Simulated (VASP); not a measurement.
# Which native defect does HfO2 form most easily?, part 7 of 13

Aim: formation energies of the vacancies and antisites of HfO2, in the two limits of its composition. The start is a cell from a database of measured crystal structures.

VASP 6.6.1, plane waves and PAW; the level of theory is named at each step.

So far. Step 7 (The defect cell, 35 atoms, charge 0, defect Hf vacancy): Levels at the Fermi energy are partly filled: the carrier is shared among close levels or spread over a band.

## (8) The defect cell, 35 atoms, charge -1, defect Hf vacancy

This step: PBE, spin-polarised, with small moments to start from; plane waves and PAW (Hf, O) (VASP 6.6.1).

This cell carries charge -1, set by NELECT and balanced by a uniform background.

Input file INCAR:

```
SYSTEM = Hf11O24
PREC = Normal
ENCUT = 400
EDIFF = 1E-05
NELM = 120
ISMEAR = 0
SIGMA = 0.05
LREAL = Auto
ALGO = Fast
GGA = PE
NELECT = 189
ISPIN = 2
MAGMOM = 0 0 0 0 0 0 0 0 0 0 0 0 0 0 0 0 0.6 0 0 0 0 0 0 0 0 0.6 0.6 0 0 0.6 0 0 0 0 0
LMAXMIX = 4
LORBIT = 11
LWAVE = True
LCHARG = .FALSE.
KPAR = 4
NCORE = 2
IBRION = 2
NSW = 50
ISIF = 2
EDIFFG = -0.03
POTIM = 0.4
MAXMIX = 40
ISYM = 0
```

Input file POSCAR:

```
Hf11O24
1.0
    0.0000000000      5.0647615618      5.0647615618
    5.0647615618      0.0000000000      5.0647615618
    7.5971423427      7.5971423427      0.0000000000
Hf O
11 24
Direct
    0.0000000000      0.0000000000      0.3333333300
    0.0000000000      0.0000000000      0.6666666700
    0.0000000000      0.5000000000      0.0000000000
    0.0000000000      0.5000000000      0.3333333300
    0.0000000000      0.5000000000      0.6666666700
    0.5000000000      0.0000000000      0.0000000000
    0.5000000000      0.0000000000      0.3333333300
    0.5000000000      0.0000000000      0.6666666700
    0.5000000000      0.5000000000      0.0000000000
    0.5000000000      0.5000000000      0.3333333300
    0.5000000000      0.5000000000      0.6666666700
    0.3750000000      0.3750000000      0.2500000000
    0.3750000000      0.3750000000      0.5833333300
    0.3750000000      0.3750000000      0.9166666700
    0.3750000000      0.8750000000      0.2500000000
    0.3750000000      0.8750000000      0.5833333300
    0.3768310800      0.8750693900      0.9189650300
    0.8750000000      0.3750000000      0.2500000000
    0.8750000000      0.3750000000      0.5833333300
    0.8704314200      0.3777092700      0.9147812600
    0.8727387900      0.8714434300      0.2525846900
    0.8750000000      0.8750000000      0.5833333300
    0.8716688300      0.8685649500      0.9218866800
    0.1269923900      0.1212452800      0.0868410200
    0.1250000000      0.1250000000      0.4166666700
    0.1169357000      0.1242870800      0.7540129900
    0.1263016600      0.6282908000      0.0807050500
    0.1250000000      0.6250000000      0.4166666700
    0.1250000000      0.6250000000      0.7500000000
    0.6277099800      0.1250645100      0.0832861800
    0.6250000000      0.1250000000      0.4166666700
    0.6250000000      0.1250000000      0.7500000000
    0.6250000000      0.6250000000      0.0833333300
    0.6250000000      0.6250000000      0.4166666700
    0.6250000000      0.6250000000      0.7500000000
```

Input file KPOINTS:

```
Automatic mesh
0
Gamma
2 2 2
0 0 0
```

The projector-augmented-wave data sets are Hf and O (PBE family, release 64).

Started as:

```bash
$ mpirun -np 8 vasp_std
```

The program printed:

```text
[... set-up lines as in an earlier step ...]
 entering main loop
       N       E                     dE             d eps       ncg     rms          rms(c)
DAV:   1     0.982075798693E+03    0.98208E+03   -0.86604E+04  3728   0.126E+03
DAV:   2    -0.310730327398E+03   -0.12928E+04   -0.12604E+04  4626   0.306E+02
DAV:   3    -0.394018810170E+03   -0.83288E+02   -0.82251E+02  4224   0.849E+01
DAV:   4    -0.395844882475E+03   -0.18261E+01   -0.18181E+01  4392   0.125E+01
DAV:   5    -0.395892692725E+03   -0.47810E-01   -0.47732E-01  4224   0.179E+00BRMIX: very serious problems
 the old and the new charge density differ
 old charge density:   188.00000 new  188.99997
BRMIX: very serious problems
 the old and the new charge density differ
 old charge density:   188.00000 new  188.99997
BRMIX: very serious problems
 the old and the new charge density differ
 old charge density:   188.00000 new  188.99997
BRMIX: very serious problems
 the old and the new charge density differ
 old charge density:   188.00000 new  188.99997
    0.797E+01
RMM:   6    -0.333331811944E+03    0.62561E+02   -0.27409E+02  3648   0.416E+01    0.463E+01
RMM:   7    -0.336871017210E+03   -0.35392E+01   -0.68433E+01  3883   0.171E+01    0.189E+01
RMM:   8    -0.335640864405E+03    0.12302E+01   -0.20706E+01  3653   0.113E+01    0.116E+01
RMM:   9    -0.334332303549E+03    0.13086E+01   -0.44560E+00  3648   0.571E+00    0.713E+00
RMM:  10    -0.334146390328E+03    0.18591E+00   -0.15149E+00  3791   0.294E+00    0.476E+00
RMM:  11    -0.334046040396E+03    0.10035E+00   -0.43410E-01  3727   0.165E+00    0.292E+00
RMM:  12    -0.334048909537E+03   -0.28691E-02   -0.21141E-01  3962   0.102E+00    0.212E+00
RMM:  13    -0.334082790879E+03   -0.33881E-01   -0.86349E-02  3730   0.712E-01    0.136E+00
RMM:  14    -0.334101181918E+03   -0.18391E-01   -0.72939E-02  3814   0.635E-01    0.781E-01
RMM:  15    -0.334107008850E+03   -0.58269E-02   -0.31589E-02  3803   0.443E-01    0.523E-01
RMM:  16    -0.334109254797E+03   -0.22459E-02   -0.73867E-03  3774   0.221E-01    0.239E-01
RMM:  17    -0.334109850260E+03   -0.59546E-03   -0.33954E-03  3803   0.136E-01    0.119E-01
RMM:  18    -0.334110015572E+03   -0.16531E-03   -0.11489E-03  3958   0.736E-02    0.948E-02
RMM:  19    -0.334110082605E+03   -0.67034E-04   -0.38349E-04  3572   0.493E-02    0.664E-02
RMM:  20    -0.334110090489E+03   -0.78839E-05   -0.15911E-04  3593   0.283E-02    0.421E-02
RMM:  21    -0.334110085786E+03    0.47036E-05   -0.50240E-05  2877   0.163E-02
   1 F= -.33411009E+03 E0= -.33410623E+03  d E =-.334110E+03  mag=     2.5547
 curvature:   0.00 expect dE= 0.000E+00 dE for cont linesearch  0.000E+00
 trial: gam= 0.00000 g(F)=  0.161E+01 g(S)=  0.000E+00 ort = 0.000E+00 (trialstep = 0.100E+01)
 search vector abs. value=  0.161E+01
 bond charge predicted
       N       E                     dE             d eps       ncg     rms          rms(c)
DAV:   1    -0.334686418577E+03   -0.57633E+00   -0.20271E+02  3656   0.462E+01    0.390E+00
RMM:   2    -0.334996560719E+03   -0.31014E+00   -0.44518E+00  3649   0.673E+00    0.200E+00
RMM:   3    -0.334991505979E+03    0.50547E-02   -0.55262E-01  3907   0.215E+00    0.124E+00
RMM:   4    -0.334973554630E+03    0.17951E-01   -0.17783E-01  3681   0.113E+00    0.698E-01
RMM:   5    -0.334977013301E+03   -0.34587E-02   -0.58976E-02  4150   0.553E-01    0.339E-01
RMM:   6    -0.334977741661E+03   -0.72836E-03   -0.10837E-02  3949   0.258E-01    0.205E-01
RMM:   7    -0.334978020358E+03   -0.27870E-03   -0.31473E-03  4182   0.124E-01    0.109E-01
RMM:   8    -0.334978087938E+03   -0.67580E-04   -0.77070E-04  3758   0.744E-02    0.555E-02
RMM:   9    -0.334978116663E+03   -0.28726E-04   -0.27444E-04  4055   0.366E-02    0.292E-02
RMM:  10    -0.334978118696E+03   -0.20332E-05   -0.50602E-05  2885   0.169E-02
   2 F= -.33497812E+03 E0= -.33497256E+03  d E =-.868033E+00  mag=     2.0219
[... from here on, the cycles between the ionic steps are left out ...]
   3 F= -.33501078E+03 E0= -.33500156E+03  d E =-.900698E+00  mag=     1.0426
   4 F= -.33525861E+03 E0= -.33525045E+03  d E =-.247828E+00  mag=     0.5015
   5 F= -.33533104E+03 E0= -.33532113E+03  d E =-.320253E+00  mag=    -0.2212
   6 F= -.33533092E+03 E0= -.33532067E+03  d E =-.320137E+00  mag=    -0.4232
   7 F= -.33537715E+03 E0= -.33536848E+03  d E =-.462242E-01  mag=    -0.2720
   8 F= -.33538358E+03 E0= -.33537491E+03  d E =-.526618E-01  mag=     0.0072
   9 F= -.33537780E+03 E0= -.33536951E+03  d E =-.468839E-01  mag=    -0.5301
  10 F= -.33538476E+03 E0= -.33537612E+03  d E =-.538371E-01  mag=     0.0091
  11 F= -.33539957E+03 E0= -.33539110E+03  d E =-.148071E-01  mag=     0.0123
  12 F= -.33540103E+03 E0= -.33539254E+03  d E =-.162730E-01  mag=     0.0072
  13 F= -.33540356E+03 E0= -.33539505E+03  d E =-.253233E-02  mag=     0.0135
  14 F= -.33540358E+03 E0= -.33539510E+03  d E =-.255141E-02  mag=     0.0112
  15 F= -.33540418E+03 E0= -.33539578E+03  d E =-.595789E-03  mag=     0.0013
  16 F= -.33540418E+03 E0= -.33539574E+03  d E =-.597977E-03  mag=     0.0112
  17 F= -.33540446E+03 E0= -.33539606E+03  d E =-.275010E-03  mag=     0.0050
  18 F= -.33540452E+03 E0= -.33539612E+03  d E =-.338354E-03  mag=     0.0112
  19 F= -.33540452E+03 E0= -.33539612E+03  d E =-.336984E-03  mag=     0.0114
  20 F= -.33540452E+03 E0= -.33539612E+03  d E =-.339306E-03  mag=     0.0115
  21 F= -.33540456E+03 E0= -.33539616E+03  d E =-.407519E-04  mag=     0.0149
  22 F= -.33540460E+03 E0= -.33539620E+03  d E =-.799412E-04  mag=     0.0119
  23 F= -.33540462E+03 E0= -.33539620E+03  d E =-.154625E-04  mag=     0.0125
  24 F= -.33540466E+03 E0= -.33539626E+03  d E =-.638189E-04  mag=     0.0123
  25 F= -.33540470E+03 E0= -.33539629E+03  d E =-.395263E-04  mag=     0.0115
  26 F= -.33540471E+03 E0= -.33539630E+03  d E =-.451471E-04  mag=     0.0119
  27 F= -.33540474E+03 E0= -.33539634E+03  d E =-.338452E-04  mag=     0.0103
 trial-energy change:   -0.000034  1 .order   -0.000046   -0.000135    0.000043
 step:   0.4645(harm=  0.4645)  dis= 0.00041  next Energy=  -335.404760 (dE=-0.513E-04)
 bond charge predicted
       N       E                     dE             d eps       ncg     rms          rms(c)
DAV:   1    -0.335404745641E+03   -0.56473E-05   -0.69310E-04  3920   0.899E-02    0.915E-03
RMM:   2    -0.335404746420E+03   -0.77906E-06   -0.13059E-05  2056   0.118E-02
  28 F= -.33540475E+03 E0= -.33539634E+03  d E =-.377064E-04  mag=     0.0109
 curvature:  -0.30 expect dE=-0.325E-04 dE for cont linesearch -0.229E-06
 trial: gam= 0.45816 g(F)=  0.109E-03 g(S)=  0.000E+00 ort = 0.148E-04 (trialstep = 0.582E+00)
 search vector abs. value=  0.182E-03
 reached required accuracy - stopping structural energy minimisation
 writing wavefunctions
```

Wall time 50 min (8 MPI ranks of Intel Xeon Platinum 8488C (Sapphire Rapids), shared host); peak memory 3 GiB.

From OUTCAR (step 8):

```text
NELECT = 189

 ion  position               nearest neighbor table
   1  0.000  0.000  0.333-  24 2.16  18 2.19  22 2.19  15 2.19  28 2.19  31 2.19  25 2.19  21 2.20
                             3 3.58   6 3.58   4 3.58   7 3.58   4 3.58  10 3.58   7 3.58  10 3.58
   2  0.000  0.000  0.667-  26 2.18  25 2.19  29 2.19  32 2.19  16 2.19  19 2.19  22 2.19  23 2.24
                             3 3.58   6 3.58   5 3.58   5 3.58  11 3.58   8 3.58   8 3.58  11 3.58
   3  0.000  0.500  0.000-  23 2.16  18 2.19  14 2.19  29 2.19  33 2.19  27 2.20  24 2.22  20 2.22
                             4 3.58   5 3.58   2 3.58  11 3.58   1 3.58  10 3.58   6 3.58   6 3.58
   4  0.000  0.500  0.333-  21 2.17  18 2.19  19 2.19  12 2.19  25 2.19  34 2.19  28 2.19  27 2.22
                             3 3.58   9 3.58   1 3.58  10 3.58   1 3.58   7 3.58   7 3.58  10 3.58
   5  0.000  0.500  0.667-  20 2.18  29 2.19  28 2.19  35 2.19  22 2.19  13 2.19  19 2.19  26 2.20
                             3 3.58   9 3.58  11 3.58   2 3.58   8 3.58   8 3.58   2 3.58  11 3.58
   6  0.500  0.000  0.000-  17 2.16  23 2.17  24 2.18  15 2.19  14 2.19  32 2.19  33 2.19  30 2.21
                             7 3.58   8 3.58   2 3.58  11 3.58  10 3.58   1 3.58   9 3.58   9 3.58
   7  0.500  0.000  0.333-  21 2.18  15 2.19  16 2.19  12 2.19  25 2.19  34 2.19  31 2.19  30 2.19
                             6 3.58   9 3.58   1 3.58  10 3.58   4 3.58  10 3.58   1 3.58   4 3.58
   8  0.500  0.000  0.667-  32 2.19  31 2.19  35 2.19  22 2.19  13 2.19  16 2.19  17 2.21  26 2.24
                             6 3.58   9 3.58  11 3.58   5 3.58   2 3.58  11 3.58   2 3.58   5 3.58
   9  0.500  0.500  0.000-  20 2.17  27 2.19  30 2.19  14 2.19  33 2.19  12 2.19  35 2.19  17 2.19
                            10 3.58  11 3.58   5 3.58   8 3.58   7 3.58   4 3.58   6 3.58   6 3.58
  10  0.500  0.500  0.333-  12 2.19  13 2.19  15 2.19  18 2.19  33 2.19  31 2.19  28 2.19  34 2.19
                             9 3.58   6 3.58   3 3.58   7 3.58   4 3.58   1 3.58   7 3.58   1 3.58
  11  0.500  0.500  0.667-  35 2.19  29 2.19  32 2.19  34 2.19  14 2.19  16 2.19  19 2.19  13 2.19
                             9 3.58   6 3.58   3 3.58   2 3.58   8 3.58   8 3.58   2 3.58   5 3.58
  12  0.375  0.375  0.250-  10 2.19   7 2.19   9 2.19   4 2.19
  13  0.375  0.375  0.583-  10 2.19   8 2.19   5 2.19  11 2.19
  14  0.375  0.375  0.917-   9 2.19   6 2.19   3 2.19  11 2.19
[...]
34  0.625  0.625  0.417-  11 2.19   7 2.19   4 2.19  10 2.19
  35  0.625  0.625  0.750-  11 2.19   8 2.19   9 2.19   5 2.19

   k-points           NKPTS =      8   k-points in BZ     NKDIM =      8   number of bands    NBANDS=    114

 E-fermi :   3.5449

 spin component 1
 k-point     1 :       0.0000    0.0000    0.0000
  band No.  band energies     occupation
    ...
     91       3.2574      1.00000
     92       3.2888      1.00000
     93       3.3272      1.00000
     94       3.4294      0.99946
     95       3.4766      0.97337
     96       3.9297      0.00000
     97       7.8081      0.00000
     98       7.9761      0.00000
     99       7.9830      0.00000
    100       8.1138      0.00000
    ...

 k-point     2 :       0.5000    0.0000    0.0000
  band No.  band energies     occupation
    ...
     90       3.0456      1.00000
     91       3.1001      1.00000
     92       3.1278      1.00000
     93       3.3663      1.00000
     94       3.4341      0.99914
     95       3.5578      0.35816
     96       3.7207      0.00000
     97       8.1342      0.00000
     98       8.2802      0.00000
     99       8.3180      0.00000
    ...

  Total        1.6274774      1.6851588      1.5132318     -0.1630030      0.4901981      0.5433461
  in kB        6.6900178      6.9271269      6.2203923     -0.6700512      2.0150411      2.2335149
  external PRESSURE =       6.6125123 kB  Pullay stress =       0.0000000 kB

 POSITION                                       TOTAL-FORCE (eV/Angst)
 -----------------------------------------------------------------------------------
      7.57969      7.57953     10.12730        -0.006876     -0.008814     -0.008211
     10.14938     10.14926     10.12831        -0.008873     -0.005603      0.002490
      2.53437      5.06639      7.59416        -0.007013     -0.007472      0.007574
      5.04666      2.49106      2.58599         0.000117      0.000148     -0.005116
      7.61897     10.17219      7.53883         0.004248      0.000049     -0.003412
      5.06793      2.53340      7.59488        -0.015697     -0.003650      0.010729
      2.49142      5.04684      2.58549        -0.002190     -0.000166      0.003731
     10.17266      7.61944      7.53877         0.001874      0.000074     -0.007000
      2.53480      2.53425      5.06226        -0.013126     -0.012372      0.018848
      5.08566      5.08558      5.03126        -0.007029     -0.009195     -0.004833
      7.58021      7.58004      5.09136         0.003973      0.010425      0.002018
      3.83989      3.83861      3.79667         0.004593      0.002061      0.003117
      6.34419      6.34462      3.79490        -0.002696     -0.003118      0.000778
      8.81183      8.81201      3.83459         0.000985      0.000100     -0.000125
      6.33394      3.84194      6.29150         0.001293      0.006235     -0.001856
      8.83812      6.32935      6.34118         0.001183      0.000714     -0.002726
     11.30243      8.96961      6.43079         0.002289     -0.002615     -0.003875
      3.84384      6.33552      6.29127         0.004984     -0.002441     -0.001752
      6.32855      8.83670      6.34140         0.000972      0.002845     -0.002837
      8.96932     11.30154      6.43056        -0.001629      0.005057     -0.003687
      6.41704      6.41791      8.78228        -0.003472     -0.006617     -0.001125
      8.87275      8.87152      8.84028         0.002123      0.004352     -0.001771
     11.28859     11.28764      8.75847         0.001170      0.000211     -0.003940
      1.37671      1.37523      1.35683         0.005269      0.005450      0.000868
[...]
-----------------------------------------------------------------------------------
    total drift:                               -0.062139     -0.043651      0.029935

  FREE ENERGIE OF THE ION-ELECTRON SYSTEM (eV)
  ---------------------------------------------------
  free  energy   TOTEN  =      -335.4047464202 eV

  energy  without entropy=     -335.3879323158  energy(sigma->0) =     -335.39633937

 magnetization (x)
# of ion       s       p       d       tot
------------------------------------------
    1        0.000   0.001   0.004   0.005
    2       -0.000  -0.001  -0.004  -0.006
    3       -0.000   0.000  -0.000  -0.000
    4        0.000   0.000   0.001   0.001
    5       -0.000  -0.000  -0.001  -0.002
    6       -0.000   0.000  -0.000  -0.000
    7        0.000   0.000   0.001   0.001
    8       -0.000  -0.000  -0.001  -0.002
    9       -0.000  -0.000  -0.000  -0.000
   10        0.000  -0.000   0.001   0.001
   11       -0.000   0.000  -0.001  -0.001
   12        0.000   0.006   0.000   0.007
   13        0.000   0.006   0.000   0.006
   14       -0.000  -0.005   0.000  -0.005
   15       -0.000  -0.008   0.000  -0.008
   16        0.000   0.004   0.000   0.004
   17       -0.000  -0.012   0.000  -0.012
   18       -0.000  -0.008   0.000  -0.008
   19        0.000   0.004   0.000   0.004
   20       -0.000  -0.012   0.000  -0.012
   21       -0.001  -0.036   0.000  -0.037
   22       -0.000   0.001   0.000   0.001
   23        0.001   0.075   0.000   0.076
[...]
--------------------------------------------------
tot          0.000   0.010  -0.001   0.009

[... 5 parts as in an earlier step ...]

[... 13 further parts left out ...]
```

Step by step (22 of 28):

```tsv
step	energy less that of the first step (eV)	largest force (eV/Å)
1	0.0000	1.9257
2	-0.8680	0.8818
4	-1.1485	0.4165
5	-1.2210	0.3534
6	-1.2208	0.3446
7	-1.2671	0.1866
9	-1.2677	0.3613
10	-1.2747	0.2119
11	-1.2895	0.1025
13	-1.2935	0.0596
14	-1.2935	0.0525
15	-1.2941	0.0589
16	-1.2941	0.0585
18	-1.2944	0.0338
19	-1.2944	0.0379
20	-1.2944	0.0342
22	-1.2945	0.0379
23	-1.2945	0.0458
24	-1.2946	0.0417
25	-1.2946	0.0345
27	-1.2947	0.0441
28	-1.2947	0.0261
```

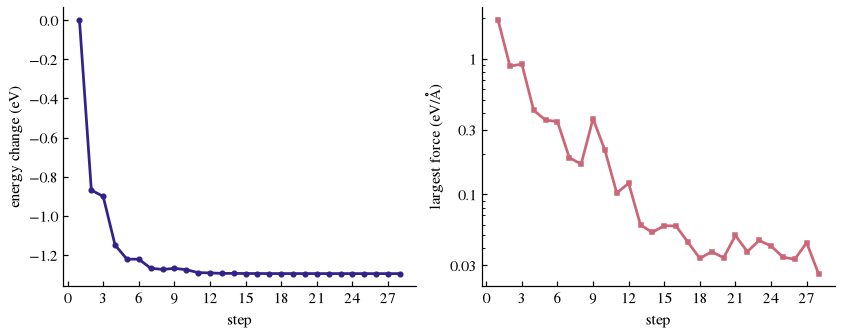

Energy and largest force along the relaxation.

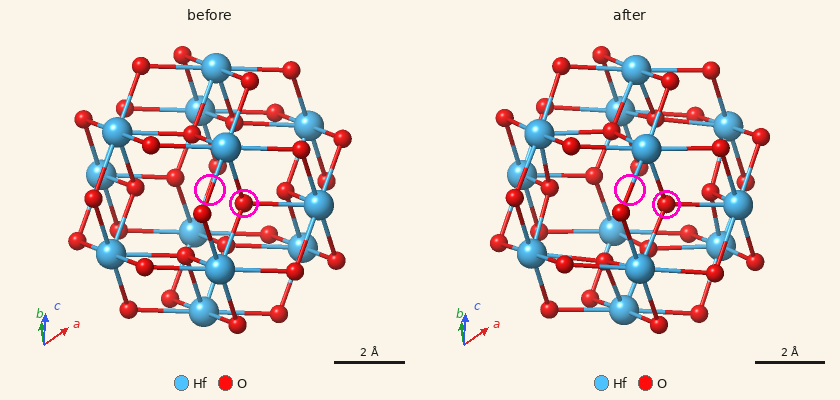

Before and after: the atoms that start within 5 Å of the centre. O27, which moves most, is ringed if it is among them. A ring with no atom in it marks the empty centre.

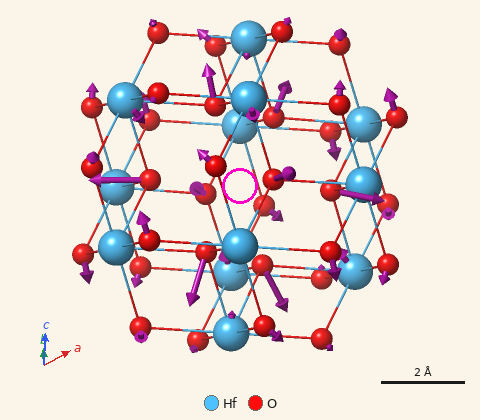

Displacements in the relaxation near the centre, exaggerated; the longest in the cell stands for 0.19 Å. A ring marks the centre wherever it is empty.

The atoms that moved most (Å):

```tsv
atom	dx	dy	dz	length
O27	-0.100	0.110	-0.119	0.191
O30	0.098	-0.116	-0.110	0.188
O23	-0.114	-0.131	-0.055	0.182
O26	-0.110	-0.073	0.111	0.172
O17	-0.111	0.080	0.090	0.164
O20	0.107	-0.057	0.109	0.163
O24	0.103	0.072	0.100	0.160
O21	0.084	0.079	-0.052	0.126
```

The relaxed structure:

```
Hf O
1.0
     0.00000    5.06476    5.06476
     5.06476    0.00000    5.06476
     7.59714    7.59714    0.00000
Hf O
11 24
Direct
  0.99977 0.99980 0.33117
  0.99987 0.99989 0.66935
  0.99967 0.49974 0.00043
  0.00300 0.50758 0.32589
  0.99630 0.49219 0.67475
  0.49956 0.99999 0.00043
  0.50752 0.00297 0.32596
  0.49218 0.99629 0.67481
  0.49970 0.49981 0.00045
  0.49669 0.49670 0.33828
  0.50261 0.50264 0.66268
  0.37469 0.37494 0.25548
  0.37468 0.37459 0.58535
  0.37857 0.37854 0.90753
  0.37509 0.86712 0.25565
  0.37834 0.87368 0.58090
  0.40456 0.86515 0.91095
  0.86706 0.37510 0.25589
  0.87364 0.37842 0.58074
  0.86507 0.40459 0.91089
  0.86708 0.86691 0.26672
  0.87260 0.87285 0.58601
  0.86455 0.86474 0.90941
  0.13380 0.13409 0.09182
  0.12538 0.12509 0.41565
  0.13147 0.13160 0.73470
  0.13532 0.59575 0.08918
  0.12694 0.62273 0.41912
  0.13325 0.62601 0.74396
  0.59571 0.13540 0.08929
  0.62268 0.12695 0.41899
  0.62595 0.13336 0.74394
  0.61967 0.61948 0.09375
  0.62347 0.62384 0.41623
  0.62315 0.62312 0.74670
```

This step gave:

```yaml
electronic_cycles: 382
electrons: 189
free_energy_toten: -335.4047 eV
energy_at_zero_smearing: -335.3963 eV
fermi_energy: 3.545 eV
moment_of_the_cell_from_the_last_line_of_the_log: 0.01 μB
```

Spin moment in the PAW sphere by element, in μB:

```tsv
element	atoms	mean	spread (r.m.s.)	least	largest
Hf	11	-0.0003	0.0026	-0.0060	0.0050
O	24	0.0003	0.0258	-0.0770	0.0760
```

The atoms nearest the centre:

```tsv
atom	distance (Å)	spin moment in the PAW sphere (μB)
O26	2.33	0.0410
O21	2.34	-0.0370
O27	2.36	0.0140
O30	2.36	0.0140
O17	2.37	-0.0120
O20	2.37	-0.0120
O24	2.37	-0.0770
O23	2.38	0.0760
Hf8	3.51	-0.0020
Hf5	3.51	-0.0020
Hf4	3.51	0.0010
Hf7	3.51	0.0010
Hf2	3.55	-0.0060
Hf1	3.56	0.0050
```

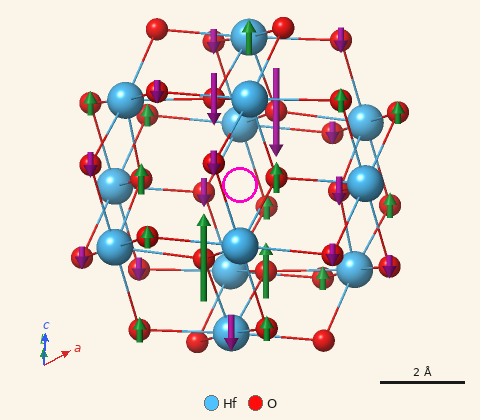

Spin moment in the PAW sphere as arrows, the longest 0.077 μB. Up and down stand for the sign. Atoms within 5 Å of the centre. A ring marks the centre wherever it is empty. Arrows give size and sign along the axis of quantisation, drawn up and down the page. Each arrow also spans its atom, so small moments look longer than they are. The two directions have two colours.

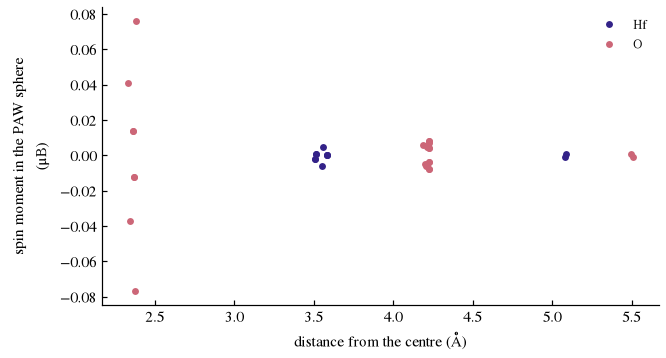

Spin moment in the PAW sphere against distance from the centre.

The run ended after 28 ionic steps, 1.295 eV below its first step, once the forces on the free atoms met EDIFFG = -0.03.

The 8 first neighbours (O) lie 2.19 Å from the site in the perfect crystal and 2.36 Å on average after the relaxation (+7.6 %).

Levels at the Fermi energy are partly filled: the carrier is shared among close levels or spread over a band.

(Part 7 of 13 ends here.)

[Lines on the potential files, build, host, timing and source positions are cut from VASP's logs without a mark.]

[Logs are printed without paths, hosts, clocks, repeated set-up lines and the standing remarks that a program may print on its own settings, such as how far it seeks lower states.]

[Hosts, paths, dates, database ids (printed as entryN), source tags and the programs' standing remarks are cut or masked in the printed files.]

[Runs that stopped without an error message from VASP are left out.]

[In band tables of VASP the shares of atoms and orbitals are scaled to a sum of 1 inside the atoms' spheres.]
